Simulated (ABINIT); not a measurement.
# CdF2 (Fm-3m): G0W0 with and without spin-orbit coupling

Is the spin-orbit change of the gap of CdF2 (Fm-3m) the same in DFT and in GW?

Method: PBE and many-body steps on it, plane waves, in ABINIT 10.8.3.

## Step 1: Starting point

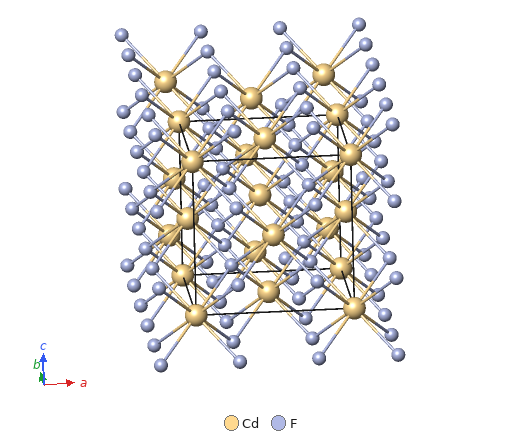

The starting structure, seen slightly off an axis (cadmium orange, fluorine light blue). 1×2×1 cells are drawn. This picture shows the conventional cell, with its axes. Some periodic images of atoms are drawn too.

The cell and positions come from the Crystallography Open Database and are kept as given unless a step says otherwise.

## Step 2: Empty states on the mesh, 4×4×4 mesh, 100 bands

This step: ABINIT 10.8.3; DFT, PBE, plane waves, norm-conserving pseudopotentials.

The sums over transitions need many empty states on a uniform mesh; this step solves for them.

run.abi reads:

```
acell 3*1.0 Angstrom
rprim 
  0.000000000000 2.694000000000 2.694000000000
  2.694000000000 -0.000000000000 2.694000000000
  2.694000000000 2.694000000000 -0.000000000000
ntypat 2
znucl 48 9
natom 3
typat 1 2 2
xred 
  0.000000000000 0.000000000000 0.000000000000
  0.250000000000 0.250000000000 0.250000000000
  0.750000000000 0.750000000000 0.750000000000
pp_dirpath "pseudos"
pseudos "Cd.upf, F.upf"
ecut 47
ngkpt 4 4 4
nshiftk 1
shiftk 0 0 0
kptopt 1
chksymbreak 0
iscf -2
irdden 1
istwfk *1
nband 100
nbdbuf 8
tolwfr 1e-09
nstep 60
prtvol 0
indata_prefix "in"
outdata_prefix "out"
tmpdata_prefix "tmp"
```

The run is started by

```sh
> OMP_NUM_THREADS=1 mpirun -n 4 abinit run.abi > log
```

Numbers of over 12 decimals in the logs are rounded to 6 here.

The log of the run:

```text
.Version 10.8.3 of ABINIT. v10.8.2 released Aug 2026.

 Symmetries : space group Fm -3 m (#225); Bravais cF (face-center cubic)
[... echo of the input left out ...]
== DATASET  1 ==================================================================
-   mpi_nproc: 4, omp_nthreads: 1 (-1 if OMP is not activated)

--- !DatasetInfo
iteration_state: {dtset: 1, }
dimensions: {natom: 3, nkpt: 8, mband: 100, nsppol: 1, nspinor: 1, nspden: 1, mpw: 4092, }
cutoff_energies: {ecut:  47.0, pawecutdg:  -1.0, }
[...]
2.89129    2.89129    2.92253    3.00871    3.33867    3.33867    3.33867    3.43665
   3.43665    3.43756    3.44171    3.44171    3.45881    3.45881    3.45881    3.46323
   3.46323    3.46323    3.50697    3.50697
 prteigrs : prtvol=0 or 1, do not print more k-points.

== END DATASET(S) ==============================================================
================================================================================

 -outvars: echo values of variables after computation  --------
            nband         100
             nkpt           8
          spgroup         225
 [... the other variables as echoed above ...]

 Calculation completed.
```

It took 31 s on 4 MPI ranks of Arm Neoverse V1, shared host; peak memory 0.33 GiB; 2.1 min of CPU time.

This step gave:

```yaml
gap: 3.124 eV
k_of_the_valence_top: -0.25, 0.5, 0.25
k_of_the_conduction_bottom: 0, 0, 0
least_direct_gap: 3.620 eV
k_points_computed: 8
lowest_point_of_the_top_converged_band_above_the_valence_top: 85.2242 eV
```

On this mesh the gap is 3.124 eV.

The density comes from a self-consistent run that is not shown.

## Step 3: Screening, 4×4×4 mesh, 92 bands, screening to 149.7 eV

The RPA dielectric matrix is built and inverted for each q.

This step: RPA screening on PBE, plane waves, norm-conserving pseudopotentials.

Edit run.abi of step 2 so:

```diff
@@ -21,10 +21,11 @@
 chksymbreak 0
-iscf -2
-irdden 1
 istwfk *1
-nband 100
-nbdbuf 8
-tolwfr 1e-09
-nstep 60
-prtvol 0
+occopt 1
+irdwfk 1
+optdriver 3
+nband 92
+ecuteps 5.5
+inclvkb 0
+awtr 1
+symchi 1
 indata_prefix "in"
```

The log of the run:

```text
.Version 10.8.3 of ABINIT. v10.8.2 released Aug 2026.

 Symmetries : space group Fm -3 m (#225); Bravais cF (face-center cubic)
[... echo of the input left out ...]
== DATASET  1 ==================================================================
-   mpi_nproc: 4, omp_nthreads: 1 (-1 if OMP is not activated)

--- !DatasetInfo
iteration_state: {dtset: 1, }
dimensions: {natom: 3, nkpt: 8, mband: 92, nsppol: 1, nspinor: 1, nspden: 1, mpw: 4092, }
cutoff_energies: {ecut:  47.0, pawecutdg:  -1.0, }
electrons: {nelect:   3.40000000E+01, charge:   0.00000000E+00, occopt:   1.00000000E+00, tsmear:   1.00000000E-02, }

 SCREENING: Calculation of the susceptibility and dielectric matrices

 Based on a program developped by R.W. Godby, V. Olevano, G. Onida, and L. Reining.
 Incorporated in ABINIT by V. Olevano, G.-M. Rignanese, and M. Torrent.
.Using double precision arithmetic ; gwpc =  8

[... cell and pseudopotentials left out ...]
--------------------------------------------------------------------------------

 ==== K-mesh for the wavefunctions ====
 Number of points in the irreducible wedge :     8
[... list of points left out ...]
 Together with 48 symmetry operations and time-reversal symmetry
 yields    64 points in the full Brillouin Zone.

 ==== Q-mesh for the screening function ====
 Number of points in the irreducible wedge :     8
[... list of points left out ...]
 Together with 48 symmetry operations and time-reversal symmetry
 yields    64 points in the full Brillouin Zone.

 setmesh: FFT mesh size selected  =    30x   30x   30
          total number of points  =        27000

 vcoul_init : cutoff-mode = AUXILIARY_FUNCTION
 q-points for optical limit:   1
     1)      0.000010    0.000020    0.000030

- screening: taking advantage of time-reversal symmetry
- Maximum band index for partially occupied states nbvw = 17
- Remaining bands to be divided among processors   nbcw = 75
- Number of bands treated by each node ~18

 Number of electrons calculated from density =   34.0000; Expected =   34.0000
 average of density, n =  0.128843
 r_s =    1.2282
 omega_plasma =   34.6246 [eV]

 calculating chi0 at frequencies [eV] :
  1    0.000000E+00    0.000000E+00
  2    0.000000E+00    3.462465E+01

--------------------------------------------------------------------------------
  q-point number  1        q = ( 0.000000, 0.000000, 0.000000) [r.l.u.]
--------------------------------------------------------------------------------
[... chi0 elements left out ...]
 For q-point:  0.000010 0.000020 0.000030
  dielectric constant =   3.5952
  dielectric constant without local fields =   3.7786

  Average fulfillment of the sum rule on Im[epsilon] for q-point    1 :     55.37  [%]
[... wings left out ...]
  q-point number  2        q = ( 0.250000, 0.000000, 0.000000) [r.l.u.]
--------------------------------------------------------------------------------
[... chi0 elements left out ...]
  Average fulfillment of the sum rule on Im[epsilon] for q-point    2 :     70.20  [%]

 [... 6 further q-points ...]
```

Wall time 28 s (4 MPI ranks); peak memory 0.87 GiB.

Numbers from this step:

```
ε∞ with local fields, on this mesh, along the program's q direction : 3.595
the same without local fields                                       : 3.779
plasma frequency                                                    : 34.62 eV
plane waves in the screening matrix                                 : 169
```

Local fields lower ε∞ by 5 %. On a Γ-centred mesh this coarse the value itself is usually too large, while a short band sum pulls it down.

## Step 4: Scalar-relativistic

The self-energy is evaluated for the states that the input lists, and the levels follow from it, in one-shot runs by the linearised quasiparticle equation.

This step: G0W0 on PBE, plane waves, norm-conserving pseudopotentials.

Edit run.abi of step 3 so:

```diff
@@ -24,8 +24,17 @@
 irdwfk 1
-optdriver 3
+optdriver 4
 nband 92
+gwcalctyp 0
+ecutsigx 47
+symsigma 1
+nkptgw 2
+kptgw 
+  -0.2500000000 0.5000000000 0.2500000000
+  0.0000000000 0.0000000000 0.0000000000
+bdgw 
+  16 19
+  15 21
 ecuteps 5.5
-inclvkb 0
-awtr 1
-symchi 1
+irdscr 1
+ppmodel 1
 indata_prefix "in"
```

The log of the run:

```text
.Version 10.8.3 of ABINIT. v10.8.2 released Aug 2026.

 Symmetries : space group Fm -3 m (#225); Bravais cF (face-center cubic)
[... echo of the input left out ...]
== DATASET  1 ==================================================================
-   mpi_nproc: 4, omp_nthreads: 1 (-1 if OMP is not activated)

--- !DatasetInfo
iteration_state: {dtset: 1, }
dimensions: {natom: 3, nkpt: 8, mband: 92, nsppol: 1, nspinor: 1, nspden: 1, mpw: 4092, }
cutoff_energies: {ecut:  47.0, pawecutdg:  -1.0, }
electrons: {nelect:   3.40000000E+01, charge:   0.00000000E+00, occopt:   1.00000000E+00, tsmear:   1.00000000E-02, }

 SIGMA: Calculation of the GW corrections

 Based on a program developped by R.W. Godby, V. Olevano, G. Onida, and L. Reining.
 Incorporated in ABINIT by V. Olevano, G.-M. Rignanese, and M. Torrent.
.Using double precision arithmetic ; gwpc =  8

[... cell and pseudopotentials left out ...]
--------------------------------------------------------------------------------

 ==== K-mesh for the wavefunctions ====
 Number of points in the irreducible wedge :     8
[... list of points left out ...]
 Together with 48 symmetry operations and time-reversal symmetry
 yields    64 points in the full Brillouin Zone.

 ==== Q-mesh for screening function ====
 Number of points in the irreducible wedge :     8
[... list of points left out ...]
 Together with 48 symmetry operations and time-reversal symmetry
 yields    64 points in the full Brillouin Zone.

 vcoul_init : cutoff-mode = AUXILIARY_FUNCTION
 q-points for optical limit:   1
     1)      0.000010    0.000020    0.000030
 setmesh: FFT mesh size selected  =    45x   45x   45
          total number of points  =        91125

 Number of electrons calculated from density =   34.0000; Expected =   34.0000
 average of density, n =  0.128843
 r_s =    1.2282
 omega_plasma =   34.6246 [eV]

 === KS Band Gaps ===
  >>>> For spin  1
   Minimum direct gap =   3.6194 [eV], located at k-point      :   0.0000  0.0000  0.0000
   Fundamental gap    =   3.1240 [eV], Top of valence bands at :  -0.2500  0.5000  0.2500
                                       Bottom of conduction at :   0.0000  0.0000  0.0000
 SIGMA fundamental parameters:
 PLASMON POLE MODEL  1
 number of plane-waves for SigmaX                 4015
 number of plane-waves for SigmaC and W            169
 number of plane-waves for wavefunctions          4015
 number of bands                                    92
 number of independent spin polarizations            1
 number of spinorial components                      1
 number of k-points in IBZ                           8
 number of q-points in IBZ                           8
 number of symmetry operations                      48
 number of k-points in BZ                           64
 number of q-points in BZ                           64
 number of frequencies for dSigma/dE                 9
 frequency step for dSigma/dE [eV]                0.25
 number of omega for Sigma on real axis              0
 max omega for Sigma on real axis  [eV]           0.00
 zcut for avoiding poles [eV]                     0.10

 EPSILON^-1 parameters (SCR file):
 dimension of the eps^-1 matrix on file            169
 dimension of the eps^-1 matrix used               169
 number of plane-waves for wavefunctions          4015
 number of bands                                    92
 number of q-points in IBZ                           8
 number of frequencies                               2
 number of real frequencies                          1
 number of imag frequencies                          1

 matrix elements of self-energy operator (all in [eV])

 Perturbative Calculation

--- !SelfEnergy_ee
iteration_state: {dtset: 1, }
kpoint     : [  -0.250,    0.500,    0.250, ]
spin       : 1
KS_gap     :    8.101
QP_gap     :   11.159
Delta_QP_KS:    3.058
data: !SigmaeeData |
     Band     E0 <VxcDFT>   SigX SigC(E0)      Z dSigC/dE  Sig(E)    E-E0       E
       16   2.536 -23.138 -30.563   5.927   0.790  -0.266 -24.321  -1.183   1.353
       17   3.135 -24.392 -31.575   5.752   0.800  -0.250 -25.537  -1.144   1.991
       18  11.236 -16.752 -10.745  -3.761   0.852  -0.174 -14.838   1.914  13.150
       19  14.664 -10.958  -6.360  -3.563   0.866  -0.154 -10.061   0.897  15.561

--- !SelfEnergy_ee
iteration_state: {dtset: 1, }
kpoint     : [   0.000,    0.000,    0.000, ]
spin       : 1
KS_gap     :    3.619
QP_gap     :    5.841
Delta_QP_KS:    2.221
data: !SigmaeeData |
     Band     E0 <VxcDFT>   SigX SigC(E0)      Z dSigC/dE  Sig(E)    E-E0       E
       15   2.640 -24.993 -32.322   5.601   0.812  -0.232 -26.396  -1.403   1.237
       16   2.640 -24.993 -32.322   5.601   0.812  -0.232 -26.396  -1.403   1.237
       17   2.640 -24.993 -32.322   5.601   0.812  -0.232 -26.396  -1.403   1.237
       18   6.259 -12.403  -7.938  -3.526   0.871  -0.147 -11.584   0.818   7.077
       19  15.876 -10.202  -4.669  -4.294   0.875  -0.143  -9.118   1.084  16.960
       20  15.876 -10.202  -4.669  -4.294   0.875  -0.143  -9.118   1.084  16.960
       21  15.876 -10.202  -4.669  -4.294   0.875  -0.143  -9.118   1.084  16.960

== END DATASET(S) ==============================================================
================================================================================

 -outvars: echo values of variables after computation  --------
           etotal      0.0000000000E+00
            nband          92
             nkpt           8
          spgroup         225
 [... the other variables as echoed above ...]

 Calculation completed.
```

Elapsed: 8 s, on 4 MPI ranks; peak memory 0.92 GiB; 32 s of CPU time.

This step gave:

```yaml
g0w0_gap_on_the_points_computed: 5.086 eV
starting_gap_on_the_mesh: 3.124 eV
k_of_the_valence_top: -0.25, 0.5, 0.25
k_of_the_conduction_bottom: 0, 0, 0
z_at_the_valence_top: 0.8
z_at_the_conduction_bottom: 0.871
least_direct_g0w0_gap_on_the_computed_points: 5.84 eV
```

The gap on the mesh goes from 3.12 eV to 5.09 eV, a correction of +1.96 eV.

## Step 5: Empty states on the mesh, 4×4×4 mesh, 202 bands

This step: DFT, PBE with spin-orbit coupling, plane waves, norm-conserving pseudopotentials.

Edit run.abi of step 4 so:

```diff
@@ -16,2 +16,3 @@
 ecut 47
+nspinor 2
 ngkpt 4 4 4
@@ -21,20 +22,10 @@
 chksymbreak 0
+iscf -2
+irdden 1
 istwfk *1
-occopt 1
-irdwfk 1
-optdriver 4
-nband 92
-gwcalctyp 0
-ecutsigx 47
-symsigma 1
-nkptgw 2
-kptgw 
-  -0.2500000000 0.5000000000 0.2500000000
-  0.0000000000 0.0000000000 0.0000000000
-bdgw 
-  16 19
-  15 21
-ecuteps 5.5
-irdscr 1
-ppmodel 1
+nband 202
+nbdbuf 18
+tolwfr 1e-09
+nstep 60
+prtvol 0
 indata_prefix "in"
```

The log of the run:

```text
.Version 10.8.3 of ABINIT. v10.8.2 released Aug 2026.

 Symmetries : space group Fm -3 m (#225); Bravais cF (face-center cubic)
[... echo of the input left out ...]
== DATASET  1 ==================================================================
-   mpi_nproc: 4, omp_nthreads: 1 (-1 if OMP is not activated)

--- !DatasetInfo
iteration_state: {dtset: 1, }
dimensions: {natom: 3, nkpt: 8, mband: 202, nsppol: 1, nspinor: 2, nspden: 1, mpw: 4092, }
cutoff_energies: {ecut:  47.0, pawecutdg:  -1.0, }
[...]
3.45878    3.45878    3.45878    3.45878    3.45878    3.45878    3.46285    3.46285
   3.46285    3.46285    3.46399    3.46399    3.50653    3.50653    3.50703    3.50703
   3.50703    3.50703
 prteigrs : prtvol=0 or 1, do not print more k-points.

== END DATASET(S) ==============================================================
================================================================================

 -outvars: echo values of variables after computation  --------
            nband         202
             nkpt           8
          spgroup         225
 [... the other variables as echoed above ...]

 Calculation completed.
```

It took 3.3 min on 4 MPI ranks; peak memory 0.56 GiB; 13 min of CPU time.

Numbers from this step:

```yaml
gap: 3.120 eV
k_of_the_valence_top: -0.25, 0.5, 0.25
k_of_the_conduction_bottom: 0, 0, 0
least_direct_gap: 3.534 eV
k_points_computed: 8
lowest_point_of_the_top_converged_band_above_the_valence_top: 85.2138 eV
```

On this mesh the gap is 3.120 eV.

The density comes from a self-consistent run that is not shown, made with spin-orbit coupling and fully relativistic files.

## Step 6: Screening, 4×4×4 mesh, 184 bands, screening to 149.7 eV

This step: RPA screening on PBE with spin-orbit coupling, plane waves, norm-conserving pseudopotentials.

Edit run.abi of step 5 so:

```diff
@@ -22,10 +22,11 @@
 chksymbreak 0
-iscf -2
-irdden 1
 istwfk *1
-nband 202
-nbdbuf 18
-tolwfr 1e-09
-nstep 60
-prtvol 0
+occopt 1
+irdwfk 1
+optdriver 3
+nband 184
+ecuteps 5.5
+inclvkb 0
+awtr 1
+symchi 1
 indata_prefix "in"
```

The log of the run:

```text
.Version 10.8.3 of ABINIT. v10.8.2 released Aug 2026.

 Symmetries : space group Fm -3 m (#225); Bravais cF (face-center cubic)
[... echo of the input left out ...]
== DATASET  1 ==================================================================
-   mpi_nproc: 4, omp_nthreads: 1 (-1 if OMP is not activated)

--- !DatasetInfo
iteration_state: {dtset: 1, }
dimensions: {natom: 3, nkpt: 8, mband: 184, nsppol: 1, nspinor: 2, nspden: 1, mpw: 4092, }
cutoff_energies: {ecut:  47.0, pawecutdg:  -1.0, }
electrons: {nelect:   3.40000000E+01, charge:   0.00000000E+00, occopt:   1.00000000E+00, tsmear:   1.00000000E-02, }

 SCREENING: Calculation of the susceptibility and dielectric matrices

 Based on a program developped by R.W. Godby, V. Olevano, G. Onida, and L. Reining.
 Incorporated in ABINIT by V. Olevano, G.-M. Rignanese, and M. Torrent.
.Using double precision arithmetic ; gwpc =  8

[... cell and pseudopotentials left out ...]
--------------------------------------------------------------------------------

 ==== K-mesh for the wavefunctions ====
 Number of points in the irreducible wedge :     8
[... list of points left out ...]
 Together with 48 symmetry operations and time-reversal symmetry
 yields    64 points in the full Brillouin Zone.

 ==== Q-mesh for the screening function ====
 Number of points in the irreducible wedge :     8
[... list of points left out ...]
 Together with 48 symmetry operations and time-reversal symmetry
 yields    64 points in the full Brillouin Zone.

 setmesh: FFT mesh size selected  =    30x   30x   30
          total number of points  =        27000

 vcoul_init : cutoff-mode = AUXILIARY_FUNCTION
 q-points for optical limit:   1
     1)      0.000010    0.000020    0.000030

- screening: taking advantage of time-reversal symmetry
- Maximum band index for partially occupied states nbvw = 34
- Remaining bands to be divided among processors   nbcw = 150
- Number of bands treated by each node ~37

 Number of electrons calculated from density =   34.0000; Expected =   34.0000
 average of density, n =  0.128843
 r_s =    1.2282
 omega_plasma =   34.6246 [eV]

 calculating chi0 at frequencies [eV] :
  1    0.000000E+00    0.000000E+00
  2    0.000000E+00    3.462465E+01

--------------------------------------------------------------------------------
  q-point number  1        q = ( 0.000000, 0.000000, 0.000000) [r.l.u.]
--------------------------------------------------------------------------------
[... chi0 elements left out ...]
 For q-point:  0.000010 0.000020 0.000030
  dielectric constant =   3.5975
  dielectric constant without local fields =   3.7812

  Average fulfillment of the sum rule on Im[epsilon] for q-point    1 :     55.39  [%]
[... wings left out ...]
  q-point number  2        q = ( 0.250000, 0.000000, 0.000000) [r.l.u.]
--------------------------------------------------------------------------------
[... chi0 elements left out ...]
  Average fulfillment of the sum rule on Im[epsilon] for q-point    2 :     70.40  [%]

 [... 6 further q-points ...]
```

Run time: 4.4 min. Hardware: 4 MPI ranks; peak memory 2.5 GiB; 18 min of CPU time.

This step gave:

```
ε∞ with local fields, on this mesh, along the program's q direction : 3.598
the same without local fields                                       : 3.781
plasma frequency                                                    : 34.62 eV
plane waves in the screening matrix                                 : 169
```

[end of part 1 of 2]

[Paths, hosts, dates, memory and timing lines, banners, echoed tables and standing remarks are left out of the program output.]

[Logs are printed without paths, hosts, clocks, repeated set-up lines and the standing remarks that a program may print on its own settings, such as how far it seeks lower states.]

[Runs of the session that timed out or met a known fault of the program may be left out.]

[Hosts, paths, dates, database ids (printed as entryN), source tags and the programs' standing remarks are cut or masked in the printed files.]

[G0W0 gaps are taken among the corrected bands and points alone; a level outside them can change the order at an edge.]

[Where the unnamed code stands beside ABINIT at settings called matched, ABINIT's density can come from a denser mesh and the files from another edition; pairs whose starting gaps differed by over 0.03 eV were left out, so agreement reads better than it is.]
